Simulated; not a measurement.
# F_i (6-fold void) (+1) in a 54-atom cell of K2TiF6 (P-3m1), part 2 of 2

Wanted: the geometry of F_i (6-fold void) at charge +1 in K2TiF6 (P-3m1), and the states that it brings. We take a cell of 54 host atoms with 1 F put in.

Plane-wave PAW DFT, PBEsol; relaxation and single points of a defect supercell at fixed charge in a uniform background.

So far: The structure; Relaxation, PBEsol.

**2. Relaxation, PBEsol (continued)**

Level of this step: plane-wave PAW DFT, PBEsol; relaxation of all atoms of a defect supercell at fixed charge in a uniform background.

Step by step:

```csv
step,energy less that of the first step (eV),largest force component (eV/Å)
1,0.0000,2.0147
2,-1.1571,0.8612
3,-1.4329,0.5840
4,-1.5699,0.8932
5,-1.5472,0.6985
6,-1.6959,0.3742
7,-1.7369,0.1318
8,-1.7506,0.1097
9,-1.7000,0.6253
10,-1.7594,0.0329
11,-1.7605,0.0224
12,-1.7611,0.0240
13,-1.7607,0.0316
14,-1.7615,0.0154
```

Relaxation steps 5, 9, 13 were tried and not accepted.

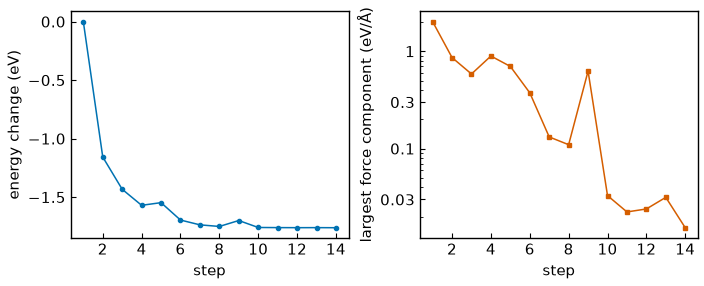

Energy and largest force along the relaxation.

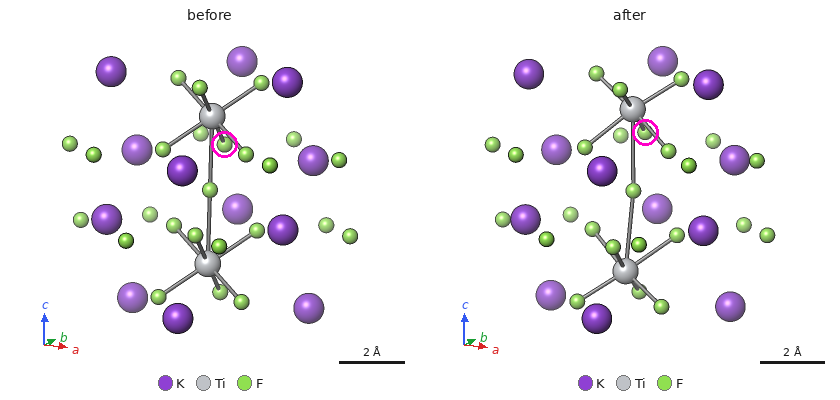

Before and after: the atoms that start within 5 Å of the centre. F13, which moves most, is ringed if it is among them.

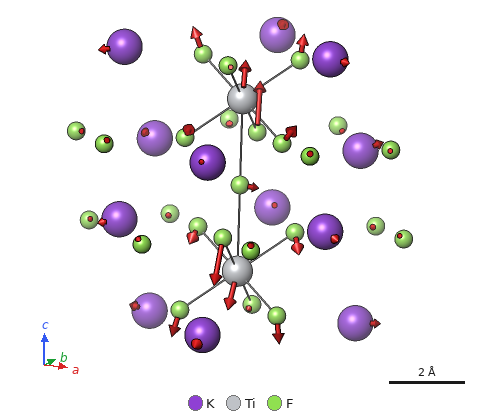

Displacements in the relaxation from the typed sites near the centre, exaggerated, the mean shift taken out; the longest in the cell stands for 0.46 Å.

The atoms that moved most (Å, from the sites as typed, ahead of the random displacement, the mean shift of all atoms taken out):

```csv
atom,dx,dy,dz,length
F13,-0.215,0.070,0.398,0.458
F25,0.179,-0.109,-0.371,0.426
Ti7,0.126,-0.092,-0.252,0.297
Ti34,-0.141,0.051,0.247,0.289
F19,0.160,-0.007,-0.146,0.217
F51,-0.002,-0.081,0.201,0.216
F10,-0.118,0.133,0.114,0.211
F37,0.018,0.019,-0.199,0.200
```

The largest force component ends at 0.0154 eV/Å, within the tolerance of 0.02 eV/Å. The energy fell by 1.76 eV, counted from the randomly displaced start.

Neighbours of F55 at the end:

```csv
atom,distance (Å)
F19,2.010
F10,2.019
F24,2.089
F18,2.100
F13,2.426
F25,2.430
Ti7,2.562
Ti34,2.588
```

**3. Levels and charges at this geometry**

The relaxed structure is kept and the sampling changed to a 2×2×2 shifted mesh. This run also reports how far each state near the gap is spread, and the spin density at the nuclei.

The sampling is now a 2×2×2 shifted mesh.

Input file qp1_M2.point/input.yaml:

```yaml
crystal:
  checkpoint: "../qp1_M2.relax.run"
  host: checkpoint
total_charge: 1
basis:
  ecutwfc: 420
  xc_grid: 2
hamiltonian:
  xc: pbesol
kpoints:
  mp_grid: { grid: [2, 2, 2], shift: [0.5, 0.5, 0.5] }
magnetization:
  spin_polarized: true
  initial_magnetization: 2
  spin_locking: { lock_magnetization: hard }
scf:
  occupations: { method: fermi_dirac, width: 0.01 }
  max_iter: 100
output:
  forces: true
  eigenvalues: true
  charged_corrections:
    epsilon: [2.35, 2.35, 2.3]
    static_epsilon: [9.46, 9.46, 10.69]
    defect_position: [0.0, 1.0, 0.25]
  eigenstates: { localisation: true }
  populations: true
  efg: {}
  band_densities: [{ bands: [v1, v1] }, { bands: [c1, c1] }]
  write_density: true
  write_potential: true
  volumetric_format: npy
checkpoint:
  read: "../qp1_M2.relax.run"
  write: "../qp1_M2.point.run"
  compress: false
  write_wavefunctions: false
  write_every: 100000
```

The run is started by

```sh
$ dft run input.yaml --threads 4 --pin off --max-ram 7536MiB --backend cpu --events-out ev --progress --plain --runs-dir out
```

Numbers of over 12 decimals in the logs are rounded to 6 here.

Log:

```text
[...]
crystal.checkpoint: the structure is that of <dir>, a `relax` run, at its step 14: its result, under pbesol at a charge of 1 e; 55 atoms read, 0 with a starting moment; crystal.structure_sha256 for this input is
[...]
Crystal: 55 atoms, lattice volume = 785.695 Å³
Basis set: ecut = 420 eV, 15427 PW (Γ), exchange–correlation on 144×144×128 points (8 copies of the dense FFT grid, shifted against one another)
Bands: 275, of which v1, the nominal top of the filled ones, is band 219 counted from 1 (218 counted from 0)
Symmetry: 1 space group operations
[...]
k-points: 4 of 8 (time reversal used)
[...]
Stability of the state it starts from, as read at its close in the collinear treatment: not read negative (Ritz values of 1 − χ₀K, real part plus size of imaginary part, from 1.0 to 1.1, by its mixing steps under no symmetry); [...]
Starting moments: Σ|m| = 2 μB on 55 of 55 sites; this step starts from the density that it was given
[...]
iter 1 solved again at ethr=1.30e-8 eV; its pass at ethr=3.10e-3 eV (dr2=5.71e-5 eV) is discarded
[...]
SCF iter   5: F=-62725.984017 eV  HF=-62725.984017 eV  |F-HF|=3.38e-9  |Δ(HF+E_count)|=   2.27e-9  Δρ=1.14e-6 (↑1.02e-6 ↓1.14e-6)  dr2=2.26e-8  dr2_m=2.39e-9  M=2.000 μB ∫|m|=2.180 μB  ethr=2.28e-11  ⟨swp⟩=9.6  Hψ=11798  notcnv=0
SCF 1 converged in 5 iterations: F = -62725.984017 eV  dr2 = 2.26e-8
[...]
SCF converged after 5 iterations
Magnetization: 2.0000 μB (220.0000 up, 218.0000 down)
Absolute magnetization: 2.1811 μB (∫|ρ↑−ρ↓|, with the PAW one-centre terms)
[...]
Per-site moments (μB) at R_I (Å): [(-0.000212812, 1.150942), (-0.000345894, 1.139833), (-0.000230969, 1.139019), [... 52 left out ...]
Free energy (F): -62725.984017 eV
[...]
Internal energy: -62725.984017 eV  (E = F + TS)
E sigma→0 (E₀):  -62725.984017 eV
Fermi energy:    2.194042 (↑ 4.021519, ↓ 2.190918) eV
[...]
--- Forces (eV/Å), atoms counted from 1 ---
  atom   1  K      0.00264754    -0.00101852    -0.00316457
  atom   2  K     -0.00061097     0.00038245     0.00004938
  [... 4 atoms left out ...]
  atom   7  Ti    -0.00178338    -0.01442635     0.00867453
  [... 2 atoms left out ...]
  atom  10  F      0.00526514     0.00213117    -0.00795484
  [... 2 atoms left out ...]
  atom  13  F     -0.00131436     0.00058830     0.00310511
  [... 4 atoms left out ...]
  atom  18  F      0.00096312    -0.00337030     0.00200890
  atom  19  F      0.00054424     0.00724556     0.00466221
  [... 4 atoms left out ...]
  atom  24  F      0.00213996     0.00223076     0.00108354
  atom  25  F     -0.00165254    -0.00087151     0.00030336
  [... 8 atoms left out ...]
  atom  34  Ti    -0.00344321    -0.01043801    -0.00304973
  [... 20 atoms left out ...]
  atom  55  F      0.00558556     0.00700973    -0.00167638
  max |Σ_I F_I| component: 3.41e-5 eV/Å
--- PAW observables at the nuclei: V_zz in 10²¹ V/m², potentials from the cell's mean, atoms counted from 1 ---
  atom   1  K  V_zz =    +0.735828   η = 0.0507   by run symmetry: allowed
            electrostatic potential = -2064.846732 V   contact ρ = 34664.518730 e/Å³   contact ρ_s (e/Å³): all electrons -0.005213, valence -0.005290
  [... 10 lines on atoms farther from the defect left out ...]
  atom   7  Ti V_zz =    +4.265492   η = 0.7858   by run symmetry: allowed
[...]
atom  10  F  V_zz =   +11.445842   η = 0.6611   by run symmetry: allowed
[...]
atom  13  F  V_zz =    +3.615048   η = 0.2972   by run symmetry: allowed
[...]
atom  18  F  V_zz =    +7.597418   η = 0.9339   by run symmetry: allowed
[...]
atom  19  F  V_zz =   +11.828519   η = 0.6336   by run symmetry: allowed
[...]
atom  24  F  V_zz =    +8.084675   η = 0.8745   by run symmetry: allowed
[...]
atom  25  F  V_zz =    +3.639075   η = 0.3391   by run symmetry: allowed
[...]
atom  34  Ti V_zz =    +4.233796   η = 0.7305   by run symmetry: allowed
[...]
atom  55  F  V_zz =   -25.611213   η = 0.1157   by run symmetry: allowed
[...]
F Makov-Payne    = n/a  (the rows are of the electrons' constant alone; dft place-levels tells what screens the charge)
[...]
--- Band table (eV; the first three rows and the last of 8) ---
[...]
[... further k-points left out ...]
--- Löwdin populations: 55 sites ---
  site symbol       q [e]    m [muB]
     0      K      8.1710    -0.0007
     1      K      8.1731    -0.0009
  [... 4 atoms left out ...]
     6     Ti     10.4494    -0.0196
  [... 2 atoms left out ...]
     9      F      7.3771     0.3092
  [... 2 atoms left out ...]
    12      F      7.4688     0.0005
  [... 4 atoms left out ...]
    17      F      7.4061     0.2273
    18      F      7.3736     0.3167
  [... 4 atoms left out ...]
    23      F      7.4031     0.2369
    24      F      7.4685     0.0001
  [... 8 atoms left out ...]
    33     Ti     10.4493    -0.0189
  [... 20 atoms left out ...]
    54      F      7.0347     0.8950
  spilling = 0.002846 (of n_electrons = 438.000000)
--- Band densities, each state counted as filled ---
  window                                       electrons  max residual (eV)  cut levels
  bands: [v1, v1]                    1.000000 + 1.000000             1.4e-4           0
  bands: [c1, c1]                    1.000000 + 1.000000             1.3e-4           0
```

The job ended after 2.1 min (4 threads of Arm Neoverse V1, shared host; peak memory 4.3 GiB; 8.3 min of CPU time).

Under PBEsol at a 2×2×2 shifted mesh the largest force component on this structure is 0.01 eV/Å.

States next to the filling edge at the first k-point, on the run's own zero (eigenstates.tsv). The participation number counts the atoms that a state is spread over, of 55; bands count from 0.

```csv
spin,band,energy (eV),occupation,participation,largest share on,share
down,212,1.722,1.00,20.0,F15,0.08
down,213,1.730,1.00,22.1,F39,0.07
down,214,1.749,1.00,21.1,F44,0.07
down,215,1.758,1.00,18.7,F21,0.10
down,216,1.782,1.00,19.0,F22,0.09
down,217,1.820,1.00,24.1,F23,0.05
down,218,2.571,0.00,4.0,F55,0.43
down,219,2.600,0.00,3.9,F55,0.43
down,220,6.251,0.00,3.1,Ti7,0.47
down,221,6.333,0.00,3.3,Ti7,0.42
down,222,6.384,0.00,3.3,Ti34,0.44
up,214,1.719,1.00,20.0,F15,0.08
up,215,1.727,1.00,21.7,F39,0.07
up,216,1.748,1.00,21.0,F39,0.06
up,217,1.755,1.00,17.6,F21,0.11
up,218,1.781,1.00,18.9,F22,0.10
up,219,1.819,1.00,24.1,F23,0.05
up,220,6.234,0.00,3.1,Ti7,0.49
up,221,6.316,0.00,3.2,Ti34,0.42
up,222,6.382,0.00,3.3,Ti7,0.43
up,223,6.405,0.00,3.0,Ti34,0.49
up,224,6.434,0.00,2.7,Ti7,0.57
```

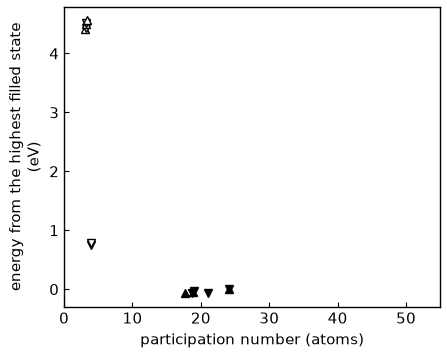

States next to the filling edge at the first k-point: energy against spread. Filled marks are occupied, open marks empty; triangles up and down are the spins.

Under PBEsol at the first k-point of a 2×2×2 shifted mesh, the highest filled state is spin down, spread over 24 of 55 atoms, and the lowest empty one, 0.75 eV above it, is spin down, spread over 4 of 55 atoms.

Valence electrons by atom (Löwdin), nearest atoms first, with the excess over far atoms of the same element, which can also hold differences between inequivalent host sites (the log counts sites from 0):

```csv
atom,distance from the centre (Å),electrons,excess
F55,0.12,7.035,-0.458
F18,2.00,7.406,-0.087
F24,2.04,7.403,-0.090
F10,2.06,7.377,-0.116
F19,2.11,7.374,-0.120
F25,2.41,7.468,-0.025
F13,2.44,7.469,-0.024
Ti34,2.57,10.449,0.001
```

The largest moments in the atoms' spheres: F55 0.88, F19 0.30, F10 0.29, F24 0.22, F18 0.21, F52 0.01 μB.

Isotropic hyperfine couplings from the contact spin densities (Fermi contact term with core polarisation, no dipolar part), the largest:

```csv
atom,isotope,distance from the centre (Å),contact spin density (e/Å³),A (MHz)
F19,19F,2.11,0.292,90.9
F10,19F,2.06,0.282,87.8
F24,19F,2.04,0.206,64.1
F18,19F,2.00,0.197,61.3
F55,19F,0.12,0.129,40.1
F13,19F,2.44,-0.0198,-6.2
F25,19F,2.41,-0.0195,-6.1
Ti7,47Ti,2.57,-0.0594,1.1
Ti34,47Ti,2.57,-0.0561,1.0
F23,19F,4.60,0.00324,1.0
```

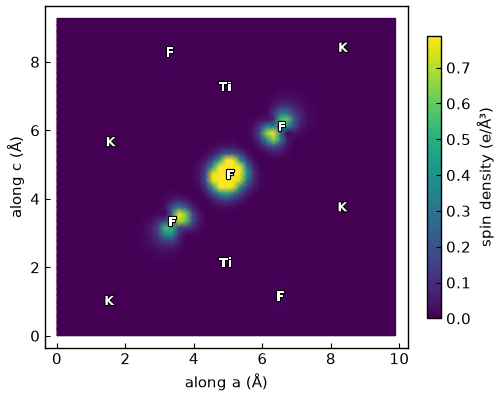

Spin density in the ac plane at fractional y = 0.000, through the centre, with atoms of K and Ti and F within 0.45 Å of it.

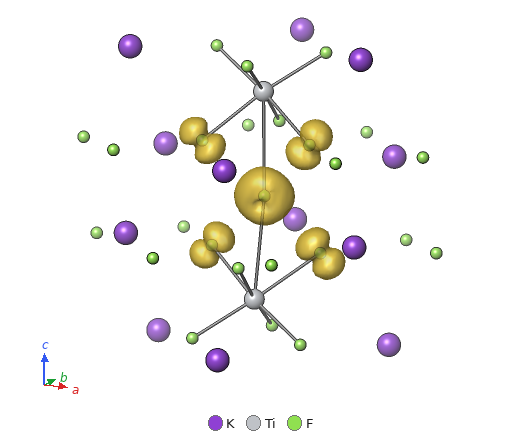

Surface of spin density = 0.13 e/Å³, which holds about 70 % of the integral of its size. Atoms within 5.5 Å of the centre are drawn.

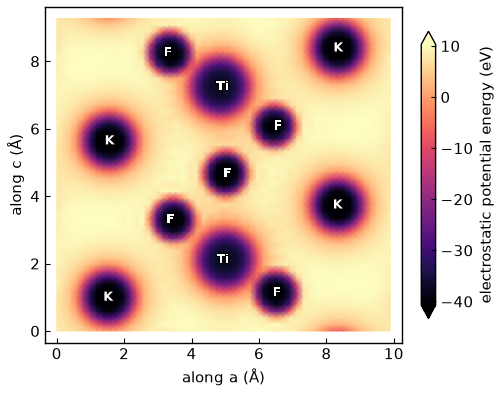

Electrostatic potential energy in the ac plane at fractional y = 0.000, through the centre, with atoms of K and Ti and F within 0.45 Å of it. With pseudopotentials it is smooth inside the atoms' cores, unlike the true potential.

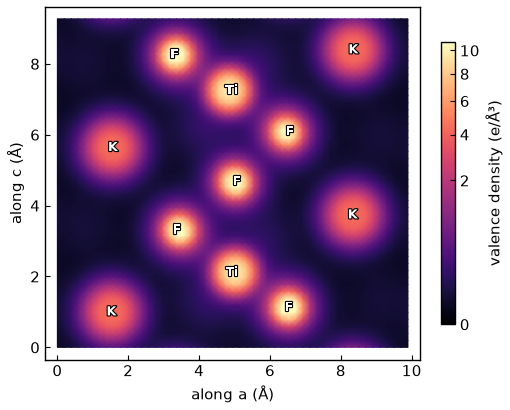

Valence density in the ac plane at fractional y = 0.000, through the centre, with atoms of K and Ti and F within 0.45 Å of it. It is the smooth field of the valence electrons, not physical close to the nuclei. The colour scale is stretched toward low values.

From the caveats of place-levels on the PBEsol run of this state at a 2×2×2 shifted mesh, each cut to its opening words:

- charge +1 (2 μB): it parts from the run at its places by a charge that spreads by about 1.9 Å along one vector (1.6 Å or more is wide), by its potential at epsilon [2.35, 2.35, [...]
- charge +1 (2 μB): its alignment with the host at atomic sites is doubtful: the cell is too small to show whether the defect's potential has decayed: take a larger one
- charge +1 (2 μB): flagged: stability check not made

**4. Results**

| Property | Result |
| --- | --- |
| charge | +1 |
| total moment | 2.00 μB, locked in the input |
| energy over the lowest state of this charge, uncorrected | 1.16 eV |
| energy gained in the first finished relaxation of this state as set up | 1.76 eV, from the start as set up |
| largest displacement from the places given at the start | 0.46 Å |
| neighbours of F55 | F 2.01, F 2.02, F 2.09, F 2.10, F 2.43, F 2.43 Å |
| correction by place-levels, image charge and alignment (PBEsol) | 0.39 eV |
| highest filled state at the first k-point | spin down, spread over 24 of 55 atoms |
| lowest empty state at the first k-point | 0.75 eV above it, spin down, spread over 4 of 55 atoms |
| largest moment in an atom's sphere | 0.88 μB on F55 |
| largest contact hyperfine coupling | 91 MHz (19F, F19) |

What this shows: At charge +1 the cell relaxes by 1.76 eV from its start (a figure that depends in part on that start) in its first finished relaxation; after the last one (PBEsol) atoms stand up to 0.46 Å from the places given at the start; at the first k-point the highest filled state is spread over 24 of 55 atoms and the lowest empty one lies 0.75 eV above it. place-levels (PBEsol) holds charge +1 at 0 μB (lowest) and 2 μB (1.30 eV over the lowest), and puts (+1/0) at 0.75 eV above the valence top, with a gap of 5.01 eV. Another run of this charge, with another spin or start, lies 1.16 eV lower under PBEsol at a 2×2×2 shifted mesh, so this is not the ground state. The energy fell by 1.761 eV from the randomly displaced start; against the sites as typed, F13 ends farthest off, by 0.46 Å, once the mean shift is taken out. What this leaves open: PBEsol makes the gap too small and tends to spread out bound carriers.

[Logs are printed without paths, hosts, clocks, repeated set-up lines and the standing remarks that a program may print on its own settings, such as how far it seeks lower states.]

[Hosts, paths, dates, database ids (printed as entryN), source tags and the programs' standing remarks are cut or masked in the printed files.]

[A defect's name tells the site on which it was built; relaxed atoms can leave that site.]

[For some hosts the program warned that the k-mesh of the response run may be too coarse for force constants and the static dielectric constant; such warnings are not shown here.]
